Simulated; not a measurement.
# Counting the atoms in a cell of Na₃PS₄

Na₃PS₄ in the tetragonal space group P4̄2₁c, a = 6.925 Å and c = 7.110 Å. The picture shows the structure after relaxing cell and atoms with r²SCAN.

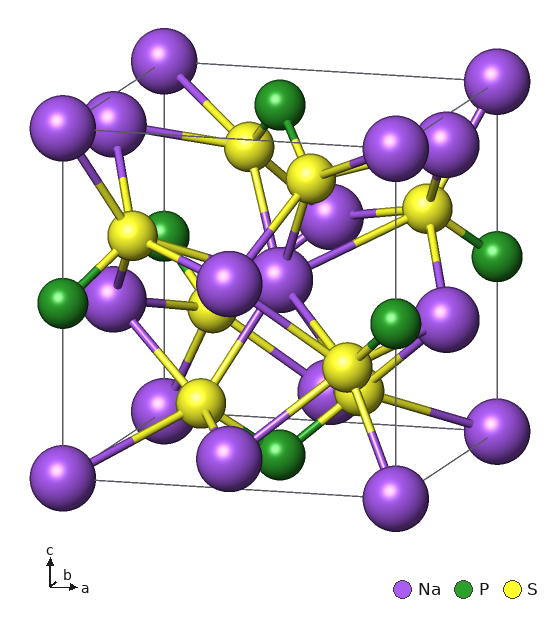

The picture shows more atoms than one cell owns: a corner is shared by eight cells, an edge by four and a face by two. That gives:

```
element        place  drawn  share of each  atoms
     Na  at a corner      8            1/8      1
     Na    on a face      8            1/2      4
     Na       inside      1              1      1
      P   on an edge      4            1/4      1
      P    on a face      2            1/2      1
      S       inside      8              1      8
```

So the cell holds 6 Na, 2 P and 8 S, which is two formula units of Na₃PS₄.

Its volume is 340.98 Å³ and the atoms in it weigh 456.37 u, so the density is 456.37 × 1.6605 / 340.98 = 2.22 g/cm³.

The run (cell relaxation, r2SCAN, Na3PS4, 16 atoms, k-mesh 4×4×4, cutoff 500 eV) took 5.7 min on 1 thread of Arm Neoverse V1, shared host.
